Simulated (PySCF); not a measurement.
# From one method to the next for Hg²⁺

What do other methods print for Hg²⁺?

Computed with PySCF 2.14.0. Level: each script names its method and basis.

2 further runs of the same task are left out: 1 for a known fault of the program, 1 that didn't finish.

## (1) The atom

Hg²⁺: 1 atom, charge 2, spin multiplicity 1.

## (2) The run that the others are compared with

input.py

```python
from pyscf import gto, scf, mp

mol = gto.M(
    atom='Hg 0 0 0',
    basis='sapporo-dkh3-dzp-2012',
    charge=2,
    spin=0,
    verbose=4,
)
mf = scf.RHF(mol)
mf = mf.sfx2c1e()
mf.kernel()
mp.MP2(mf, frozen=23).kernel()
mf.dip_moment()
print('orbital energies (hartree):', mf.mo_energy[..., max(0, mol.nelec[1]-3):mol.nelec[0]+3].round(4))
```

Run with:

```sh
python input.py
```

Its log is not repeated here.

In short: E(SCF) = -19620.603231 Eh, 7 cycles, E(MP2) − E(SCF) = -0.49553 Eh.

## (3) MP2

Run 1 changes frozen orbitals: 23 → none.

Changes to input.py since step 2:

```diff
@@ -12,3 +12,3 @@
 mf.kernel()
-mp.MP2(mf, frozen=23).kernel()
+mp.MP2(mf).kernel()
 mf.dip_moment()
```

Run with:

```sh
python input.py
```

What it wrote (excerpt; [...] marks lines left out):

```text
[lines on the frontier levels of each cycle are left out]
PySCF version 2.14.0

[INPUT] verbose = 4
[INPUT] num. atoms = 1
[INPUT] num. electrons = 78
[INPUT] charge = 2
[INPUT] spin (= nelec alpha-beta = 2S) = 0
[INPUT] symmetry False subgroup None
[INPUT] Mole.unit = angstrom
[INPUT] Symbol           X                Y                Z      unit          X                Y                Z       unit  Magmom
[INPUT]  1 Hg     0.000000000000   0.000000000000   0.000000000000 AA    0.000000000000   0.000000000000   0.000000000000 Bohr   0.0

nuclear repulsion = 0
number of shells = 21
number of NR pGTOs = 218
number of NR cGTOs = 65
basis = sapporo-dkh3-dzp-2012
ecp = {}

******** <class 'pyscf.x2c.sfx2c1e.sfX2C1eRHF'> ********
method = sfX2C1eRHF
initial guess = minao
damping factor = 0
level_shift factor = 0
DIIS = <class 'pyscf.scf.diis.CDIIS'>
diis_start_cycle = 1
diis_space = 8
diis_damp = 0
SCF conv_tol = 1e-09
SCF conv_tol_grad = None
SCF max_cycles = 50
direct_scf = True
direct_scf_tol = 1e-13

******** <class 'pyscf.x2c.sfx2c1e.SpinFreeX2CHelper'> ********
approx = 1e
xuncontract = 1
Set gradient conv threshold to 3.16228e-05
Initial guess from minao.
init E= -19621.4709298682
cycle= 1 E= -19620.5789422798  delta_E= 0.892  |g|= 0.373  |ddm|= 2.74
cycle= 2 E= -19620.597638935  delta_E= -0.0187  |g|= 0.298  |ddm|= 0.363
cycle= 3 E= -19620.6031843552  delta_E= -0.00555  |g|= 0.0272  |ddm|= 0.128
cycle= 4 E= -19620.6032300457  delta_E= -4.57e-05  |g|= 0.00196  |ddm|= 0.0132
cycle= 5 E= -19620.6032305328  delta_E= -4.87e-07  |g|= 0.000265  |ddm|= 0.00204
cycle= 6 E= -19620.6032305376  delta_E= -4.83e-09  |g|= 6.76e-06  |ddm|= 0.000226
cycle= 7 E= -19620.6032305376  delta_E= -3.64e-12  |g|= 3.85e-07  |ddm|= 5.14e-06
Extra cycle  E= -19620.6032305376  delta_E= -7.28e-12  |g|= 9.53e-08  |ddm|= 2.7e-07
converged SCF energy = -19620.6032305376

******** <class 'pyscf.mp.mp2.RMP2'> ********
nocc = 39, nmo = 65
E(RMP2) = -19621.188250942  E_corr = -0.585020404432292
E(SCS-RMP2) = -19621.1136245017  E_corr = -0.510393964100902
E_corr(same-spin) = -0.221112139866748
E_corr(oppo-spin) = -0.363908264565544
Dipole moment(X, Y, Z, Debye):  0.00000,  0.00000,  0.00000
orbital energies (hartree): [-1.2955 -1.2955 -1.2955 -0.6198 -0.2303 -0.2303]
```

Run time: 8.2 s. Hardware: 1 thread, shared host.

This run: E(SCF) = -19620.603231 Eh (no change), 7 cycles, E(MP2) − E(SCF) = -0.58502 Eh.

## (4) Population analysis

Run 2 changes step after the SCF: mp2 → analyze.

input.py

```python
from pyscf import gto, scf

mol = gto.M(
    atom='Hg 0 0 0',
    basis='sapporo-dkh3-dzp-2012',
    charge=2,
    spin=0,
    verbose=4,
)
mf = scf.RHF(mol)
mf = mf.sfx2c1e()
mf.kernel()
mf.analyze()
print('orbital energies (hartree):', mf.mo_energy[..., max(0, mol.nelec[1]-3):mol.nelec[0]+3].round(4))
```

Run with:

```sh
python input.py
```

What it wrote:

```text
[... 39 set-up lines left out, the same as in an earlier log ...]
init E= -19621.4709298682
  HOMO = -0.579613682632815  LUMO = -0.318274815157849  gap/eV = 7.11139
cycle= 1 E= -19620.5789422798  delta_E= 0.892  |g|= 0.373  |ddm|= 2.74
  HOMO = -1.36321282930537  LUMO = -0.645598706111941  gap/eV = 19.52727
cycle= 2 E= -19620.597638935  delta_E= -0.0187  |g|= 0.298  |ddm|= 0.363
  HOMO = -1.30854618998949  LUMO = -0.626055327853648  gap/eV = 18.57152
cycle= 3 E= -19620.6031843552  delta_E= -0.00555  |g|= 0.0272  |ddm|= 0.128
  HOMO = -1.29551832606169  LUMO = -0.620039217667529  gap/eV = 18.38072
cycle= 4 E= -19620.6032300457  delta_E= -4.57e-05  |g|= 0.00196  |ddm|= 0.0132
  HOMO = -1.29546416154139  LUMO = -0.619841396036107  gap/eV = 18.38463
cycle= 5 E= -19620.6032305328  delta_E= -4.87e-07  |g|= 0.000265  |ddm|= 0.00204
  HOMO = -1.29545524742352  LUMO = -0.619835386853374  gap/eV = 18.38455
cycle= 6 E= -19620.6032305376  delta_E= -4.83e-09  |g|= 6.76e-06  |ddm|= 0.000226
  HOMO = -1.29545443713588  LUMO = -0.619834926055071  gap/eV = 18.38454
cycle= 7 E= -19620.6032305376  delta_E= -3.64e-12  |g|= 3.85e-07  |ddm|= 5.14e-06
  HOMO = -1.29545435334827  LUMO = -0.619834890382172  gap/eV = 18.38454
Extra cycle  E= -19620.6032305376  delta_E= -7.28e-12  |g|= 9.53e-08  |ddm|= 2.7e-07
converged SCF energy = -19620.6032305376
**** SCF Summaries ****
Total Energy =                      -19620.603230537606578
Nuclear Repulsion Energy =               0.000000000000000
One-electron Energy =               -26838.286460162027652
Two-electron Energy =                 7217.683229624421983
Two-electron Coulomb Energy =         7590.216152564104959
DFT Exchange-Correlation Energy =     -372.532922939682976
HOMO-LUMO gap [eV] =                    18.384542009395709
**** MO energy ****
MO #1   energy= -3071.8699360111   occ= 2
MO #2   energy= -550.637949483246  occ= 2
MO #3   energy= -476.888995167147  occ= 2
MO #4   energy= -476.888995167131  occ= 2
MO #5   energy= -476.888995167104  occ= 2
MO #6   energy= -133.774047375435  occ= 2
MO #7   energy= -112.031079878092  occ= 2
MO #8   energy= -112.031079877961  occ= 2
MO #9   energy= -112.031079877793  occ= 2
MO #10  energy= -88.0944664046024  occ= 2
MO #11  energy= -88.0944664045773  occ= 2
MO #12  energy= -88.0944664045749  occ= 2
MO #13  energy= -88.0944664045664  occ= 2
MO #14  energy= -88.0944664045374  occ= 2
MO #15  energy= -31.3398283646087  occ= 2
MO #16  energy= -24.0622856837479  occ= 2
MO #17  energy= -24.0622856835375  occ= 2
MO #18  energy= -24.0622856834658  occ= 2
MO #19  energy= -15.054772807357   occ= 2
MO #20  energy= -15.054772807091   occ= 2
MO #21  energy= -15.0547728070845  occ= 2
MO #22  energy= -15.0547728070811  occ= 2
MO #23  energy= -15.0547728068769  occ= 2
MO #24  energy= -5.79240189549385  occ= 2
MO #25  energy= -5.08978289657368  occ= 2
MO #26  energy= -5.08978289649589  occ= 2
MO #27  energy= -5.08978289648233  occ= 2
MO #28  energy= -5.08978289647689  occ= 2
MO #29  energy= -5.08978289647165  occ= 2
MO #30  energy= -5.08978289646359  occ= 2
MO #31  energy= -5.08978289635641  occ= 2
MO #32  energy= -3.74893482719894  occ= 2
MO #33  energy= -3.74893482712759  occ= 2
MO #34  energy= -3.74893482710963  occ= 2
MO #35  energy= -1.29545435338049  occ= 2
MO #36  energy= -1.29545435336704  occ= 2
MO #37  energy= -1.29545435336209  occ= 2
MO #38  energy= -1.29545435335604  occ= 2
MO #39  energy= -1.29545435334827  occ= 2
MO #40  energy= -0.619834890382172 occ= 0
MO #41  energy= -0.230330544651123 occ= 0
MO #42  energy= -0.230330544641262 occ= 0
MO #43  energy= -0.23033054463721  occ= 0
MO #44  energy= -0.119157120874222 occ= 0
MO #45  energy= 0.461795878064353  occ= 0
MO #46  energy= 0.461795878104907  occ= 0
MO #47  energy= 0.461795878129638  occ= 0
MO #48  energy= 0.461795878143546  occ= 0
MO #49  energy= 0.461795878157604  occ= 0
MO #50  energy= 1.19537494718318   occ= 0
MO #51  energy= 1.19537494726316   occ= 0
MO #52  energy= 1.19537494727699   occ= 0
MO #53  energy= 1.19537494728606   occ= 0
MO #54  energy= 1.19537494729445   occ= 0
MO #55  energy= 1.19537494732035   occ= 0
MO #56  energy= 1.19537494742943   occ= 0
MO #57  energy= 2.25737676011709   occ= 0
MO #58  energy= 3.30794498936987   occ= 0
MO #59  energy= 3.30794498938677   occ= 0
MO #60  energy= 3.30794498941541   occ= 0
MO #61  energy= 4.96874004329296   occ= 0
MO #62  energy= 4.96874004333117   occ= 0
MO #63  energy= 4.968740043365     occ= 0
MO #64  energy= 4.96874004338112   occ= 0
MO #65  energy= 4.96874004344495   occ= 0
 ** Mulliken pop on meta-lowdin orthogonal AOs  **
 ** Mulliken pop  **
pop of  0 Hg 1s           2.00000
pop of  0 Hg 2s           2.00000
pop of  0 Hg 3s           2.00000
pop of  0 Hg 4s           2.00000
pop of  0 Hg 5s           1.99999
pop of  0 Hg 6s           0.00000
pop of  0 Hg 7s           0.00000
pop of  0 Hg 8s           0.00001
pop of  0 Hg 2px          2.00000
pop of  0 Hg 2py          2.00000
pop of  0 Hg 2pz          2.00000
pop of  0 Hg 3px          2.00000
pop of  0 Hg 3py          2.00000
pop of  0 Hg 3pz          2.00000
pop of  0 Hg 4px          2.00000
pop of  0 Hg 4py          2.00000
pop of  0 Hg 4pz          2.00000
pop of  0 Hg 5px          1.99997
pop of  0 Hg 5py          1.99997
pop of  0 Hg 5pz          1.99997
pop of  0 Hg 6px          0.00003
pop of  0 Hg 6py          0.00003
pop of  0 Hg 6pz          0.00003
pop of  0 Hg 7px          0.00001
pop of  0 Hg 7py          0.00001
pop of  0 Hg 7pz          0.00001
pop of  0 Hg 3dxy         2.00000
pop of  0 Hg 3dyz         2.00000
pop of  0 Hg 3dz^2        2.00000
pop of  0 Hg 3dxz         2.00000
pop of  0 Hg 3dx2-y2      2.00000
pop of  0 Hg 4dxy         2.00000
pop of  0 Hg 4dyz         2.00000
pop of  0 Hg 4dz^2        2.00000
pop of  0 Hg 4dxz         2.00000
pop of  0 Hg 4dx2-y2      2.00000
pop of  0 Hg 5dxy         1.99853
pop of  0 Hg 5dyz         1.99853
pop of  0 Hg 5dz^2        1.99853
pop of  0 Hg 5dxz         1.99853
pop of  0 Hg 5dx2-y2      1.99853
pop of  0 Hg 6dxy         0.00133
pop of  0 Hg 6dyz         0.00133
pop of  0 Hg 6dz^2        0.00133
pop of  0 Hg 6dxz         0.00133
pop of  0 Hg 6dx2-y2      0.00133
pop of  0 Hg 7dxy         0.00014
pop of  0 Hg 7dyz         0.00014
pop of  0 Hg 7dz^2        0.00014
pop of  0 Hg 7dxz         0.00014
pop of  0 Hg 7dx2-y2      0.00014
pop of  0 Hg 4f-3         2.00000
pop of  0 Hg 4f-2         2.00000
pop of  0 Hg 4f-1         2.00000
pop of  0 Hg 4f+0         2.00000
pop of  0 Hg 4f+1         2.00000
pop of  0 Hg 4f+2         2.00000
pop of  0 Hg 4f+3         2.00000
pop of  0 Hg 5f-3         0.00000
pop of  0 Hg 5f-2         0.00000
pop of  0 Hg 5f-1         0.00000
pop of  0 Hg 5f+0         0.00000
pop of  0 Hg 5f+1         0.00000
pop of  0 Hg 5f+2         0.00000
pop of  0 Hg 5f+3         0.00000
 ** Mulliken atomic charges  **
charge of    0Hg =      2.00000
Dipole moment(X, Y, Z, Debye):  0.00000,  0.00000,  0.00000
orbital energies (hartree): [-1.2955 -1.2955 -1.2955 -0.6198 -0.2303 -0.2303]
```

Run time: 8.1 s. Hardware: 1 thread, shared host.

Result: E(SCF) = -19620.603231 Eh (no change), 7 cycles.

## (5) Tpssh (RKS)

Run 3 changes functional: none (Hartree–Fock) → tpssh; SCF type: RHF → RKS; step after the SCF: mp2 → analyze.

input.py

```python
from pyscf import gto, dft

mol = gto.M(
    atom='Hg 0 0 0',
    basis='sapporo-dkh3-dzp-2012',
    charge=2,
    spin=0,
    verbose=4,
)
mf = dft.RKS(mol, xc='tpssh')
mf = mf.sfx2c1e()
mf.kernel()
mf.analyze()
print('orbital energies (hartree):', mf.mo_energy[..., max(0, mol.nelec[1]-3):mol.nelec[0]+3].round(4))
```

Run with:

```sh
python input.py
```

What it wrote:

```text
[... 19 set-up lines left out, the same as in an earlier log ...]
******** <class 'pyscf.x2c.sfx2c1e.sfX2C1eRKS'> ********
method = sfX2C1eRKS
[... 12 set-up lines left out, the same as in an earlier log ...]
XC library pyscf.dft.libxc version 7.0.0
    S. Lehtola, C. Steigemann, M. J.T. Oliveira, and M. A.L. Marques.,  SoftwareX 7, 1–5 (2018)
XC functionals = tpssh
    V. N. Staroverov, G. E. Scuseria, J. Tao, and J. P. Perdew.,  J. Chem. Phys. 119, 12129 (2003)
radial grids:
    Treutler-Ahlrichs [JCP 102, 346 (1995); DOI:10.1063/1.469408] (M4) radial grids
[... 1 set-up line left out, the same as in an earlier log ...]
becke partition: Becke, JCP 88, 2547 (1988); DOI:10.1063/1.454033
pruning grids: <function nwchem_prune>
grids dens level: 3
symmetrized grids: False
atomic radii adjust function: <function treutler_atomic_radii_adjust>
small_rho_cutoff = 0
[... 6 set-up lines left out, the same as in an earlier log ...]
tot grids = 23744
init E= -19626.6451832978
  HOMO = -0.356982487486833  LUMO = -0.247215120714308  gap/eV = 2.98692
cycle= 1 E= -19625.6195924641  delta_E= 1.03  |g|= 0.622  |ddm|= 2.76
  HOMO = -1.19684336990547  LUMO = -0.870756048606705  gap/eV = 8.87329
cycle= 2 E= -19625.624326566  delta_E= -0.00473  |g|= 0.803  |ddm|= 0.717
  HOMO = -1.10384300698127  LUMO = -0.831719540621357  gap/eV = 7.40486
cycle= 3 E= -19625.6711528073  delta_E= -0.0468  |g|= 0.0664  |ddm|= 0.334
  HOMO = -1.08032234412204  LUMO = -0.819094051253428  gap/eV = 7.10838
cycle= 4 E= -19625.6717193878  delta_E= -0.000567  |g|= 0.00845  |ddm|= 0.0437
  HOMO = -1.0816129380289  LUMO = -0.819430458740249  gap/eV = 7.13435
cycle= 5 E= -19625.6717272538  delta_E= -7.87e-06  |g|= 0.00017  |ddm|= 0.00444
  HOMO = -1.08162128240875  LUMO = -0.819431630613065  gap/eV = 7.13454
cycle= 6 E= -19625.6717272548  delta_E= -1.01e-09  |g|= 8.45e-07  |ddm|= 5.85e-05
  HOMO = -1.08162107532675  LUMO = -0.819431548961177  gap/eV = 7.13454
cycle= 7 E= -19625.6717272549  delta_E= -2.55e-11  |g|= 2.32e-08  |ddm|= 4.16e-07
  HOMO = -1.08162106922213  LUMO = -0.819431546676717  gap/eV = 7.13454
Extra cycle  E= -19625.6717272549  delta_E=    0  |g|= 2.68e-08  |ddm|= 2.18e-08
converged SCF energy = -19625.6717272549
**** SCF Summaries ****
Total Energy =                      -19625.671727254863072
Nuclear Repulsion Energy =               0.000000000000000
One-electron Energy =               -26832.811083826363756
Two-electron Energy =                 7207.139356571501594
Two-electron Coulomb Energy =         7584.538505227042151
DFT Exchange-Correlation Energy =     -377.399148655540728
HOMO-LUMO gap [eV] =                     7.134540308382803
**** MO energy ****
MO #1   energy= -3050.01266224631  occ= 2
MO #2   energy= -541.669277821479  occ= 2
MO #3   energy= -469.250668755649  occ= 2
MO #4   energy= -469.250668755633  occ= 2
MO #5   energy= -469.250668755606  occ= 2
MO #6   energy= -129.453145430271  occ= 2
MO #7   energy= -108.360184611694  occ= 2
MO #8   energy= -108.360184611563  occ= 2
MO #9   energy= -108.360184611394  occ= 2
MO #10  energy= -85.1719798775465  occ= 2
MO #11  energy= -85.1719798775186  occ= 2
MO #12  energy= -85.1719798775174  occ= 2
MO #13  energy= -85.1719798775087  occ= 2
MO #14  energy= -85.1719798774773  occ= 2
MO #15  energy= -29.1927364440135  occ= 2
MO #16  energy= -22.2222006525931  occ= 2
MO #17  energy= -22.2222006523827  occ= 2
MO #18  energy= -22.2222006523108  occ= 2
MO #19  energy= -13.666749452785   occ= 2
MO #20  energy= -13.6667494525142  occ= 2
MO #21  energy= -13.6667494525076  occ= 2
MO #22  energy= -13.6667494525027  occ= 2
MO #23  energy= -13.6667494522959  occ= 2
MO #24  energy= -5.11993540459945  occ= 2
MO #25  energy= -4.31046996165904  occ= 2
MO #26  energy= -4.31046996158132  occ= 2
MO #27  energy= -4.31046996156704  occ= 2
MO #28  energy= -4.31046996156228  occ= 2
MO #29  energy= -4.3104699615557   occ= 2
MO #30  energy= -4.31046996154616  occ= 2
MO #31  energy= -4.31046996143668  occ= 2
MO #32  energy= -3.23725337343629  occ= 2
MO #33  energy= -3.23725337336826  occ= 2
MO #34  energy= -3.23725337334944  occ= 2
MO #35  energy= -1.08162106925654  occ= 2
MO #36  energy= -1.08162106924357  occ= 2
MO #37  energy= -1.08162106923818  occ= 2
MO #38  energy= -1.08162106922694  occ= 2
MO #39  energy= -1.08162106922213  occ= 2
MO #40  energy= -0.819431546676717 occ= 0
MO #41  energy= -0.434403043151517 occ= 0
MO #42  energy= -0.434403043141529 occ= 0
MO #43  energy= -0.434403043137221 occ= 0
MO #44  energy= -0.23467785495133  occ= 0
MO #45  energy= 0.247004779052244  occ= 0
MO #46  energy= 0.247004779092576  occ= 0
MO #47  energy= 0.247004779116462  occ= 0
MO #48  energy= 0.247004779132199  occ= 0
MO #49  energy= 0.247004779143515  occ= 0
MO #50  energy= 0.864116883913169  occ= 0
MO #51  energy= 0.864116883994511  occ= 0
MO #52  energy= 0.864116884007763  occ= 0
MO #53  energy= 0.86411688401689   occ= 0
MO #54  energy= 0.864116884025544  occ= 0
MO #55  energy= 0.86411688405128   occ= 0
MO #56  energy= 0.864116884160575  occ= 0
MO #57  energy= 1.83298401481489   occ= 0
MO #58  energy= 2.78236582759415   occ= 0
MO #59  energy= 2.78236582761079   occ= 0
MO #60  energy= 2.78236582763942   occ= 0
MO #61  energy= 4.36534611489682   occ= 0
MO #62  energy= 4.36534611493413   occ= 0
MO #63  energy= 4.36534611496986   occ= 0
MO #64  energy= 4.36534611498639   occ= 0
MO #65  energy= 4.36534611505072   occ= 0
 ** Mulliken pop on meta-lowdin orthogonal AOs  **
 ** Mulliken pop  **
pop of  0 Hg 1s           2.00000
pop of  0 Hg 2s           2.00000
pop of  0 Hg 3s           2.00000
pop of  0 Hg 4s           2.00000
pop of  0 Hg 5s           1.99947
pop of  0 Hg 6s           0.00025
pop of  0 Hg 7s           0.00019
pop of  0 Hg 8s           0.00009
pop of  0 Hg 2px          2.00000
pop of  0 Hg 2py          2.00000
pop of  0 Hg 2pz          2.00000
pop of  0 Hg 3px          2.00000
pop of  0 Hg 3py          2.00000
pop of  0 Hg 3pz          2.00000
pop of  0 Hg 4px          1.99999
pop of  0 Hg 4py          1.99999
pop of  0 Hg 4pz          1.99999
pop of  0 Hg 5px          1.99970
pop of  0 Hg 5py          1.99970
pop of  0 Hg 5pz          1.99970
pop of  0 Hg 6px          0.00008
pop of  0 Hg 6py          0.00008
pop of  0 Hg 6pz          0.00008
pop of  0 Hg 7px          0.00023
pop of  0 Hg 7py          0.00023
pop of  0 Hg 7pz          0.00023
pop of  0 Hg 3dxy         2.00000
pop of  0 Hg 3dyz         2.00000
pop of  0 Hg 3dz^2        2.00000
pop of  0 Hg 3dxz         2.00000
pop of  0 Hg 3dx2-y2      2.00000
pop of  0 Hg 4dxy         1.99999
pop of  0 Hg 4dyz         1.99999
pop of  0 Hg 4dz^2        1.99999
pop of  0 Hg 4dxz         1.99999
pop of  0 Hg 4dx2-y2      1.99999
pop of  0 Hg 5dxy         1.99942
pop of  0 Hg 5dyz         1.99942
pop of  0 Hg 5dz^2        1.99942
pop of  0 Hg 5dxz         1.99942
pop of  0 Hg 5dx2-y2      1.99942
pop of  0 Hg 6dxy         0.00051
pop of  0 Hg 6dyz         0.00051
pop of  0 Hg 6dz^2        0.00051
pop of  0 Hg 6dxz         0.00051
pop of  0 Hg 6dx2-y2      0.00051
pop of  0 Hg 7dxy         0.00008
pop of  0 Hg 7dyz         0.00008
pop of  0 Hg 7dz^2        0.00008
pop of  0 Hg 7dxz         0.00008
pop of  0 Hg 7dx2-y2      0.00008
pop of  0 Hg 4f-3         1.99992
pop of  0 Hg 4f-2         1.99992
pop of  0 Hg 4f-1         1.99992
pop of  0 Hg 4f+0         1.99992
pop of  0 Hg 4f+1         1.99992
pop of  0 Hg 4f+2         1.99992
pop of  0 Hg 4f+3         1.99992
pop of  0 Hg 5f-3         0.00008
pop of  0 Hg 5f-2         0.00008
pop of  0 Hg 5f-1         0.00008
pop of  0 Hg 5f+0         0.00008
pop of  0 Hg 5f+1         0.00008
pop of  0 Hg 5f+2         0.00008
pop of  0 Hg 5f+3         0.00008
 ** Mulliken atomic charges  **
charge of    0Hg =      2.00000
Dipole moment(X, Y, Z, Debye):  0.00000,  0.00000,  0.00000
orbital energies (hartree): [-1.0816 -1.0816 -1.0816 -0.8194 -0.4344 -0.4344]
```

Wall time 10 s (1 thread, shared host).

Outcome: E(SCF) = -19625.671727 Eh, 7 cycles.

## (6) Comparison

```
                run  E(SCF) (hartree)  from base (eV)  cycles  gap (eV)                            after the SCF
               base     -19620.603231               0       7     18.39  MP2 correlation -13.484 eV, core frozen
                MP2     -19620.603231          0.0000       7     18.39               MP2 correlation -15.919 eV
population analysis     -19620.603231          0.0000       7     18.39                                      n/a
        tpssh (RKS)     -19625.671727  not comparable       7      7.13                                      n/a
```

Wall time on 1 thread, shared host, start-up included: base 8 s; MP2 8.2 s; population analysis 8.1 s; tpssh (RKS) 10 s.

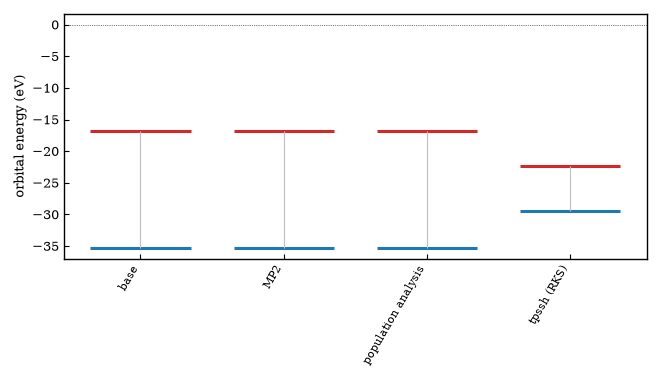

Highest filled (blue) and lowest empty (red) level of each run.

What this shows: A lower total energy from another functional means nothing by itself.
